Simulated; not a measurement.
**CH₃GaSe: Born-Oppenheimer dynamics**

What does CH₃GaSe do in its first 50 fs at constant energy, with the temperature set to 1500 K?

Program: an electronic-structure code, Gaussian basis. Level of theory: PBE/6-31G* with D3(BJ) dispersion. These are calculated values, not measurements.

## Step 1: Structure used throughout

The structure was relaxed beforehand with PBE0-D4 in a triple-zeta def2 set.

SMILES `[CH2]1[GaH][Se]1`, 6 atoms, charge 0, spin multiplicity 1.

Atoms are counted from 1 here; the program's logs count them from 0.

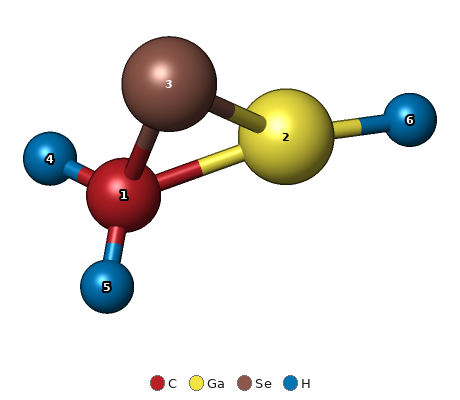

The structure; carbon red, gallium yellow, selenium brown, hydrogen blue; atoms are numbered from 1 in the order of the file.

## Step 2: The run

Contents of in.yaml:

```yaml
crystal:
  periodic: [false, false, false]
  atoms:
    - {symbol: C, position_ang: [-0.101649, -0.241007, -0.785148]}
    - {symbol: Ga, position_ang: [0.115590, 0.649561, 0.915910]}
    - {symbol: Se, position_ang: [0.106250, -1.624626, 0.705477]}
    - {symbol: H, position_ang: [-1.076405, -0.302177, -1.257298]}
    - {symbol: H, position_ang: [0.718143, -0.287634, -1.494081]}
    - {symbol: H, position_ang: [0.238062, 1.805883, 1.915141]}
basis:
  gaussian: {orbitals: "6-31G*"}
hamiltonian: {xc: {name: PBE}, dispersion: d3bj}
md: {timestep: 1 fs, n_steps: 50, ensemble: nve, temperature: 1500, initial_velocities: maxwell_boltzmann, seed: 686}
```

On the command line:

```sh
> dft run in.yaml --threads 2 --pin off --events-out ev --progress --plain --max-ram 4352MiB
```

The log of the run (excerpt; [...] marks lines left out):

```text
Functional definition: PBE
  name "PBE"
  cite "Perdew, Burke & Ernzerhof, Phys. Rev. Lett. 77, 3865 (1996) doi:10.1103/PhysRevLett.77.3865"
  parent pbe
[...]
1059 factors; their error is unknown
[...]
mean field -118778.60641216 eV, -4365.0332746157 hartree, gradient 4.2e-5 eV, S^2 0.000000; 0 other end points of the search recorded, 0 dependent functions left out
[...]
reference -118778.60645293 eV, -4365.0332761141 hartree; 37, 37 occupied and 54, 54 virtual orbitals, 1059 factors
md step     0: t =     0.00 fs  T =  1500.0 K  F+E_penalty+E_count = -118778.72456556 eV  E_kin = 0.775560 eV  conserved = -118777.94900556 eV  (27 SCF iters)
[...]
md step    12: t =    12.00 fs  T =   907.1 K  F+E_penalty+E_count = -118778.41352872 eV  E_kin = 0.469024 eV  conserved = -118777.94450435 eV  (29 SCF iters, 3 dispersion substeps)
[...]
md step    24: t =    24.00 fs  T =   969.1 K  F+E_penalty+E_count = -118778.43865021 eV  E_kin = 0.501070 eV  conserved = -118777.93758033 eV  (30 SCF iters, 3 dispersion substeps)
[...]
md step    36: t =    36.00 fs  T =   410.5 K  F+E_penalty+E_count = -118778.14298320 eV  E_kin = 0.212222 eV  conserved = -118777.93076081 eV  (31 SCF iters, 3 dispersion substeps)
[...]
md step    48: t =    48.00 fs  T =   663.7 K  F+E_penalty+E_count = -118778.27469247 eV  E_kin = 0.343171 eV  conserved = -118777.93152159 eV  (31 SCF iters, 3 dispersion substeps)
[...]
md step    49: t =    49.00 fs  T =   878.0 K  F+E_penalty+E_count = -118778.38992190 eV  E_kin = 0.453971 eV  conserved = -118777.93595060 eV  (30 SCF iters, 3 dispersion substeps)
[...]
md step    50: t =    50.00 fs  T =  1127.6 K  F+E_penalty+E_count = -118778.52639361 eV  E_kin = 0.583000 eV  conserved = -118777.94339397 eV  (48 SCF iters, 3 dispersion substeps)
Total energy: -118778.52643447 eV, -4365.0303354898 hartree
Atom 0 at    -0.089016    -0.213334    -0.778725 Å, force    -2.115262    -0.238302    -0.580945 eV/Å
Atom 1 at     0.118371     0.727761     0.919339 Å, force    -0.275354    -1.035814    -0.255096 eV/Å
Atom 2 at     0.105200    -1.700751     0.701682 Å, force     0.358844     1.184904    -0.077386 eV/Å
Atom 3 at    -1.171356    -0.350088    -1.212532 Å, force     1.941081     0.519300     0.595634 eV/Å
Atom 4 at     0.675045    -0.110437    -1.566654 Å, force    -0.003032    -0.403392     0.223701 eV/Å
Atom 5 at     0.115470     1.901716     1.926574 Å, force     0.093722    -0.026697     0.094092 eV/Å
Dipole moment:    -0.015876     0.541938    -0.088808 e Å
```

Run time: 49 s. Hardware: 2 threads of AMD EPYC 9B14, shared host.

## Step 3: The trajectory

One row in 4; energies are counted from the first frame:

```
time (fs)  T (K)  potential (meV)  conserved (meV)  C1–H4 (Å)
      0.0   1500              0.0             0.00      1.085
      4.0    648            458.7            18.07      1.182
      8.0    475            545.6            15.51      1.036
     12.0    907            311.0             4.50      1.118
     16.0    705            423.4            12.19      1.197
     20.0    708            429.2            19.92      1.024
     24.0    969            285.9            11.43      1.150
     28.0    945            290.3             3.27      1.148
     32.0    422            570.8            13.70      1.012
     36.0    410            581.6            18.24      1.198
     40.0    941            288.4            -0.75      1.102
     44.0    741            394.6             2.38      1.059
     48.0    664            449.9            17.48      1.224
```

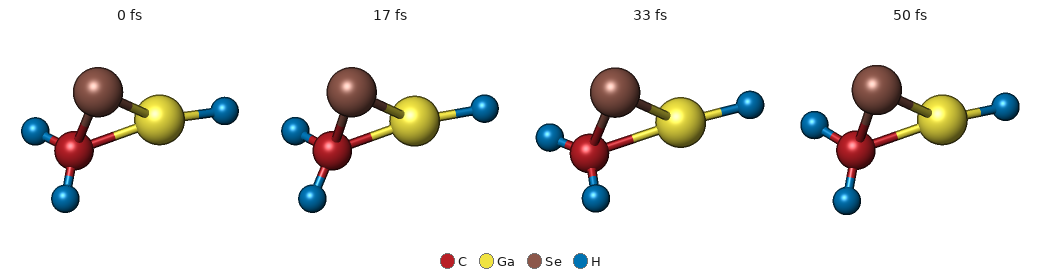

Four frames; sticks are those of the first frame.

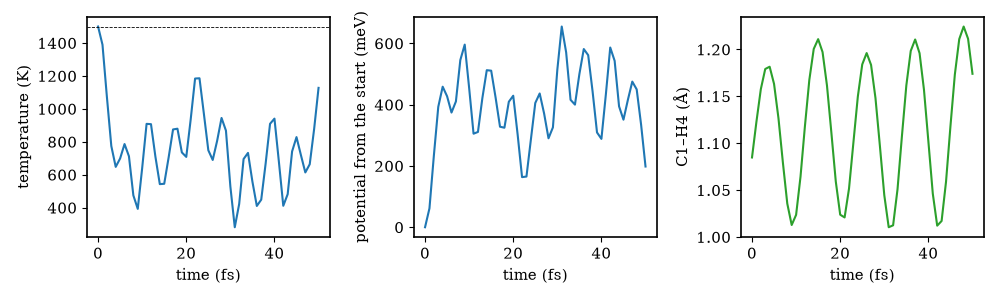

Temperature (the set value dashed), potential energy and the bond that swings most.

Positions (Å) and forces (eV/Å) at 50.0 fs:

```xyz
6

C    -0.089   -0.213   -0.779   -2.115   -0.238   -0.581
Ga    0.118    0.728    0.919   -0.275   -1.036   -0.255
Se    0.105   -1.701    0.702    0.359    1.185   -0.077
H    -1.171   -0.350   -1.213    1.941    0.519    0.596
H     0.675   -0.110   -1.567   -0.003   -0.403    0.224
H     0.115    1.902    1.927    0.094   -0.027    0.094
```

## Step 4: Outcome

```
                              quantity                           value
                                length              50 steps of 1.0 fs
     temperature, first and last frame                    1500, 1128 K
              temperature, second half  mean 685 K, from 281 to 1128 K
                swing of the potential                         655 meV
largest change of the conserved energy                       24.90 meV
                        range of C1–H4                1.010 to 1.224 Å
```

The temperature starts at 1500 K and ranges from 281 to 1500 K; in so small a system it swings widely. The conserved energy moves by 24.90 meV, 3.8 % of the potential's swing. C1–H4 swings as far as any bond, by 0.21 Å; no bond breaks. A run of 50 fs gives no averages.
